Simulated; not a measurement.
# Moving the knobs of a GW run on CdSe (Cadmoselite)

Aim: change settings of a G0W0 run on CdSe (Cadmoselite) and see what moves.

Method: G0W0 on PBE, plane waves, PAW; PAW set soft_1.

The database entry behind the starting cell differs from later determinations by our own check (inner coordinate of an old entry), so it need not match the best structure at ambient conditions.

**1. The starting structure**

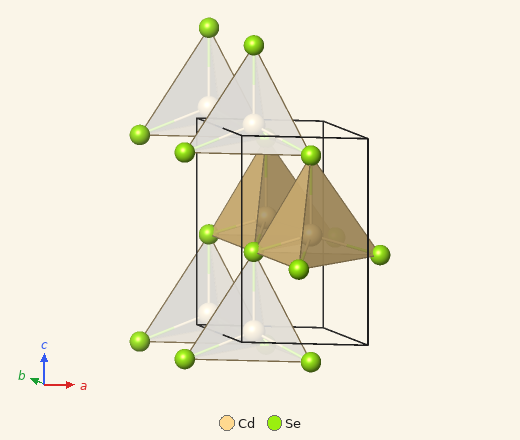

Start, viewed slightly off an axis; cadmium orange, selenium green. 1×2×1 cells are drawn. Some periodic images of atoms are drawn too.

The cell and positions come from the Crystallography Open Database and are kept as given unless a step says otherwise.

**2. The base run: 6×6×2 mesh, 255 empty bands, screening to 100 eV, PAW set soft_1 files**

G0W0 replaces the xc potential by the self-energy, built once from these orbitals. Only a window of levels is corrected, while the sums run over the empty bands that the input names. This step takes PAW set soft_1 files.

input.yaml

```yaml
crystal:
  lattice:
    - [4.3, 0.0, 0.0]
    - [-2.15, 3.7239092363, 0.0]
    - [0.0, 0.0, 7.02]
  atoms:
    - { symbol: Cd, position: [0.3333333333, 0.6666666667, 0.0] }
    - { symbol: Cd, position: [0.6666666667, 0.3333333333, 0.5] }
    - { symbol: Se, position: [0.3333333333, 0.6666666667, 0.385] }
    - { symbol: Se, position: [0.6666666667, 0.3333333333, 0.885] }
kpoints:
  mp_grid: { grid: [6, 6, 2] }
hamiltonian:
  xc: pbe
  pseudopotentials: { kind: paw, paw: { folder: soft_1 } }
scf:
  occupations: { method: fixed }
gw:
  n_empty_bands: 255
  ecut_chi: 100
  qp_bands: [v2, c2]
  qp_kpoints: band_edges
  screening: { model: contour_deformation }
```

Command:

```sh
$ dft run input.yaml --threads 3 --pin off --max-ram 92160MiB --backend cuda --events-out ev --progress --plain --runs-dir out --devices 1 --max-vram 13GiB
```

Numbers of over 12 decimals in the logs are rounded to 6 here.

Output:

```text
GPUs: using 1 of 1 available (devices: 1).
Engine: dft, x86_64-unknown-linux-gnu
Pseudopotentials: kind: paw
Pseudopotential: Cd, paw, valence charge 20, recommended cutoff 420 eV (normal), soft_1/Cd.paw
Pseudopotential: Se, paw, valence charge 16, recommended cutoff 420 eV (normal), soft_1/Se.paw
Functional definition: PBE
  parameter kappa = 0.804
  parameter beta = 0.066725
  exchange = pbe_x(kappa = kappa, mu = beta*pi^2/3)
  correlation = pbe_c(beta = beta)
device memory: the entry about to start is reckoned to put 1.9 GiB on a device that reports 34.2 GiB free (of which the cap on the GPU budget leaves the run 13.0 GiB)
GPU FFT provider: cuFFT
GPU libraries: cuBLAS 13.8.2, cuFFT 12.4.0, cuSOLVER 12.3.4
Crystal: 4 atoms, lattice volume = 112.410 Å³
Basis set: ecut = 420 eV, 2189 PW (Γ)
Bands: 44, of which v1, the nominal top of the filled ones, is band 36 counted from 1 (35 counted from 0)
Symmetry: 12 space group operations
Space group: P63mc (ITA 186), of the structure as read, at distance tolerance 4.8e-5 Å
k-points: 14 of 72
Non-local potential: Cd, projectors of the file, l = 0: 3, l = 1: 2, l = 2: 2, l = 3: 1
Non-local potential: Se, projectors of the file, l = 0: 2, l = 1: 2, l = 2: 3, l = 3: 1
PAW form: soft (Blöchl's): semilocal exchange-correlation on the pseudo side does not see the compensation charge
PAW one-centre angular grid: Cd, 590 points (default); XC on 64 Gauss nodes
PAW one-centre angular grid: Se, 590 points (default); XC on 64 Gauss nodes
Initial density: superposition of atomic densities (chi_scale 0.1, normalization cell, long waves kept (reshape's long-wave potential 0.00 eV rms))
Initial wavefunctions: pseudopotential atomic-orbital guess
GPU buffer pool allocated for 43200 grid points (all kernels)
GPU transforms: local potential and band sums: pruned to the plane-wave sphere, on 30×30×48
Functional: x = pbe(κ = 0.804, μ = 0.219515), c = pbe(β = 0.066725)
SCF iter   1: F=—  HF=-27450.733292 eV  |F-HF|=—  |Δ(HF+E_count)|=         —  Δρ=5.07e-2  dr2=2.82e0  ethr=3.10e-3  ⟨swp⟩=4.6  Hψ=1873  notcnv=0  defer=82
preconditioner: auto → Resta (q_TF=auto, 2.533 Å⁻¹)  ε∞=3.7  [insulator: Δε(μ)=0.377 eV  Ē_g=12.890 eV  n_scr=34 (ndim 8)  ℏωp=21.0 eV  f_vac=0.159  ε∞_Penn≈3.7]
SCF iter   2: F=—  HF=-27449.769225 eV  |F-HF|=—  |Δ(HF+E_count)|=   9.64e-1  Δρ=1.87e-2  dr2=2.82e-1  ethr=3.10e-3  ⟨swp⟩=2.8  Hψ=1037  notcnv=0  defer=59
SCF iter   3: F=—  HF=-27449.677147 eV  |F-HF|=—  |Δ(HF+E_count)|=   9.21e-2  Δρ=8.09e-3  dr2=5.01e-2  ethr=3.92e-4  ⟨swp⟩=2.9  Hψ=1079  notcnv=0  defer=82
SCF iter   4: F=—  HF=-27449.668760 eV  |F-HF|=—  |Δ(HF+E_count)|=   8.39e-3  Δρ=1.17e-3  dr2=3.48e-3  ethr=6.96e-5  ⟨swp⟩=2.2  Hψ=1025  notcnv=0  defer=83
[...]
E_xc         = -484.359441
  E_vxc        = -574.261246  (∫ρ·V_xc dr)
  E_paw        = -12458.291206  (= ΣΔE_a)
  E_vpaw       = -1489.932696  (= ΣTr[D̂ρ^β])
  E_aug_tail   = -0.000065  (compensation charges beyond the density's cutoff)
  E_ewald      = -8323.002769
  E_smearing   = -0.000000  (= −TS)
  E_closure    = -0.000000  (closes the sum)
  Σ components = -27449.670023   (vs F -27449.670023, Δ=0.00e0)
--- Band table (eV; the first three rows and the last of 14) ---
  k-point 0: bands = [... 32 lower, 6.5797, 7.2863, 7.2954, 7.2954, 7.9975, 9.4174, 13.1854, 13.1854, ... 4 higher]
  k-point 1: bands = [... 32 lower, 6.9228, 6.9228, 6.9228, 6.9228, 9.6343, 9.6343, 13.1175, 13.1175, ... 4 higher]
  k-point 2: bands = [... 32 lower, 5.8759, 6.2467, 7.0797, 7.0990, 9.3129, 10.4036, 12.5794, 13.5049, ... 4 higher]
  k-point 13: bands = [... 32 lower, 4.8126, 4.8126, 6.2419, 6.2419, 11.0978, 11.0978, 13.2149, 13.2149, ... 4 higher]
--- G₀W₀: contour deformation, 8 samples at zero and on the imaginary axis and 1 off it, 72 q-points, 255 empty bands' worth ---
  eigenvalues of the whole cell's RPA ε∞ on this k-mesh (on a slab, of 1 + 4πα/V) = 15.6235, 15.6235, 15.8822; static W/v taken at q = 0 is 0.063423
  bands read: the sum over 291 bands ends inside a degenerate multiplet in 8 slots, whose members it reads at an even weight; the widest, k=0: bands 291 to 292 (counted from 1) at 1/2 each
  gw.qp_kpoints: band_edges: 10 of 14 stored k-points solved, in 1 pass; an edge of the gap read off the rows below is read off those points alone
    valence top: of the k-points left out ik 8 came nearest to being solved in a further pass, in band 36 (counted from 1, as in the quasiparticle table): it holds the edge there only if its correction is more favourable than any solved in that band by at least 0.557 eV; those differ by 0.108 eV
    conduction bottom: of the k-points left out ik 8 came nearest to being solved in a further pass, in band 37 (counted from 1, as in the quasiparticle table): it holds the edge there only if its correction is more favourable than any solved in that band by at least 2.361 eV; those differ by 0.123 eV
    ik  band        ε_KS         Σx   Σc(E_QP)       V_xc       Z   E_QP_lin       E_QP  E_QP is
     0    35      7.2954   -19.8990     1.9309   -17.4980  0.7254     6.8033     6.8255  root
     0    36      7.2954   -19.8990     1.9309   -17.4980  0.7254     6.8033     6.8255  root
     0    37      7.9975    -9.4054    -3.3305   -12.8827  0.7567     8.1456     8.1443  root
     0    38      9.4174    -8.5326    -3.7489   -12.4938  0.7535     9.6329     9.6297  root
     1    35      6.9228   -19.4341     2.0799   -16.8408  0.7226     6.3805     6.4094  root
     1    36      6.9228   -19.4341     2.0799   -16.8408  0.7226     6.3805     6.4094  root
     1    37      9.6343    -9.1744    -3.6767   -13.0695  0.7492     9.8560     9.8526  root
     1    38      9.6343    -9.1744    -3.6767   -13.0695  0.7492     9.8560     9.8526  root
[...]
13    35      6.2419   -18.2355     2.3235   -15.3420  0.7123     5.6305     5.6719  root
    13    36      6.2419   -18.2355     2.3235   -15.3420  0.7123     5.6305     5.6719  root
    13    37     11.0978    -8.1145    -4.1018   -12.4659  0.7419    11.3523    11.3474  root
    13    38     11.0978    -8.1145    -4.1018   -12.4659  0.7419    11.3523    11.3474  root
[key lines of the parts left out:]
SCF converged after 9 iterations
Free energy (F): -27449.670023 eV
Fermi energy:    7.295442 eV
```

The job ended after 16 s (1 × NVIDIA H100 80GB HBM3 (shared by 6 runs) with 3 threads of AMD EPYC 7R13 (Zen 3), shared host; peak memory 1.4 GiB; 22 s of CPU time).

This step gave:

```yaml
bands_summed: 291
rpa_eps_infinity_on_this_mesh_eigenvalues: 15.62, 15.62, 15.88
plane_waves_in_the_screening_matrix: 251
q_points_in_the_mesh: 72
g0w0_gap_on_the_mesh: 1.319 eV
k_of_the_valence_top: 0, 0, 0
k_of_the_conduction_bottom: 0, 0, 0
starting_gap_on_the_mesh: 0.7020 eV
z_at_the_valence_top: 0.7254
z_at_the_conduction_bottom: 0.7567
least_direct_g0w0_gap_on_the_computed_points: 1.319 eV
```

The gap on the mesh goes from 0.70 eV to 1.32 eV, a correction of +0.62 eV. Between the two edge states, bare exchange in place of the xc potential would open the gap by 5.88 eV, and correlation takes back 5.26 eV.

**3. Variant: larger pair-density box**

input.yaml, as its differences from that of step 2:

```diff
@@ -23 +23,2 @@
   screening: { model: contour_deformation }
+  ecutfock_ratio: 2
```

Output:

```text
GPUs: using 1 of 1 available (devices: 1).
[...]
GPU FFT provider: cuFFT
GPU libraries: cuBLAS 13.8.2, cuFFT 12.4.0, cuSOLVER 12.3.4
Crystal: 4 atoms, lattice volume = 112.410 Å³
Basis set: ecut = 420 eV, 2189 PW (Γ)
Bands: 44, of which v1, the nominal top of the filled ones, is band 36 counted from 1 (35 counted from 0)
[... 1 set-up line as in the run before ...]
[...]
k-points: 14 of 72
[...]
GPU buffer pool allocated for 43200 grid points (all kernels)
[...]
SCF iter   1: F=—  HF=-27450.733292 eV  |F-HF|=—  |Δ(HF+E_count)|=         —  Δρ=5.07e-2  dr2=2.82e0  ethr=3.10e-3  ⟨swp⟩=4.6  Hψ=1873  notcnv=0  defer=82
[...]
SCF iter   9: F=-27449.670023 eV  HF=-27449.670023 eV  |F-HF|=2.24e-8  |Δ(HF+E_count)|=   5.93e-7  Δρ=2.16e-6  dr2=7.89e-9  ethr=1.39e-10  ⟨swp⟩=9.3  Hψ=2721  notcnv=0
SCF 1 converged in 9 iterations: F = -27449.670023 eV  dr2 = 7.89e-9
[...]
NSCF: frozen V_eff on 14 k-points
[...]
G₀W₀ screening: q 1/14
[... further progress lines ...]
SCF converged after 9 iterations
Free energy (F): -27449.670023 eV
[...]
Internal energy: -27449.670023 eV  (E = F + TS)
E sigma→0 (E₀):  -27449.670023 eV
Fermi energy:    7.295442 eV
[...]
--- Band table (eV; the first three rows and the last of 14) ---
  k-point 0: bands = [... 32 lower, 6.5797, 7.2863, 7.2954, 7.2954, 7.9975, 9.4174, 13.1854, 13.1854, ... 4 higher]
  k-point 1: bands = [... 32 lower, 6.9228, 6.9228, 6.9228, 6.9228, 9.6343, 9.6343, 13.1175, 13.1175, ... 4 higher]
  k-point 2: bands = [... 32 lower, 5.8759, 6.2467, 7.0797, 7.0990, 9.3129, 10.4036, 12.5794, 13.5049, ... 4 higher]
  k-point 13: bands = [... 32 lower, 4.8126, 4.8126, 6.2419, 6.2419, 11.0978, 11.0978, 13.2149, 13.2149, ... 4 higher]
[...]
0    35      7.2954   -19.8990     1.9309   -17.4980  0.7254     6.8033     6.8255  root
     0    36      7.2954   -19.8990     1.9309   -17.4980  0.7254     6.8033     6.8255  root
     0    37      7.9975    -9.4054    -3.3305   -12.8827  0.7567     8.1456     8.1443  root
     0    38      9.4174    -8.5326    -3.7489   -12.4938  0.7535     9.6329     9.6297  root
     1    35      6.9228   -19.4341     2.0799   -16.8408  0.7226     6.3805     6.4094  root
     1    36      6.9228   -19.4341     2.0799   -16.8408  0.7226     6.3805     6.4094  root
     1    37      9.6343    -9.1744    -3.6767   -13.0695  0.7492     9.8560     9.8526  root
     1    38      9.6343    -9.1744    -3.6767   -13.0695  0.7492     9.8560     9.8526  root
[...]
13    35      6.2419   -18.2355     2.3235   -15.3420  0.7123     5.6305     5.6719  root
    13    36      6.2419   -18.2355     2.3235   -15.3420  0.7123     5.6305     5.6719  root
    13    37     11.0978    -8.1145    -4.1018   -12.4659  0.7419    11.3523    11.3474  root
    13    38     11.0978    -8.1145    -4.1018   -12.4659  0.7419    11.3523    11.3474  root
```

The job ended after 46 s (1 × NVIDIA H100 80GB HBM3 (shared by 6 runs) with 3 threads; peak memory 1.4 GiB).

The G0W0 gap on the mesh is 1.319 eV.

Against the base:

```
       setting  base  variant
ecutfock ratio     -        2
```

```
                                    quantity  variant   base
                    starting gap on the mesh    0.702  0.702
                        G0W0 gap on the mesh    1.319  1.319
least direct G0W0 gap on the computed points    1.319  1.319
                        Z at the valence top    0.725  0.725
                  Z at the conduction bottom    0.757  0.757
```

**4. Outcome**

```yaml
base: 1.32 eV, 16 s
larger_pair_density_box: 1.32 eV, 46 s
```

Larger pair-density box: the gap moves by +0.00 eV and the time by a factor of 2.9. All runs here use a coarse mesh and modest cutoffs; they test settings and are not final values. The 6×6×2 mesh is coarse for this cell (its supercell is 14 Å along the shortest edge). The RPA ε∞ on it, from the PBE start, is 15.62 and 15.88; such meshes misread the long-range screening, most where the gap is narrow. The many-body steps are scalar-relativistic: spin-orbit coupling is not in them.

[Paths, hosts, dates, memory and timing lines, banners, echoed tables and standing remarks are left out of the program output.]

[Logs are printed without paths, hosts, clocks, repeated set-up lines and the standing remarks that a program may print on its own settings, such as how far it seeks lower states.]

[Runs of the session that timed out or met a known fault of the program may be left out.]

[Cells called generated may have been cut or substituted from an entry of the Crystallography Open Database or the Materials Project.]

[Hosts, paths, dates, database ids (printed as entryN), source tags and the programs' standing remarks are cut or masked in the printed files.]
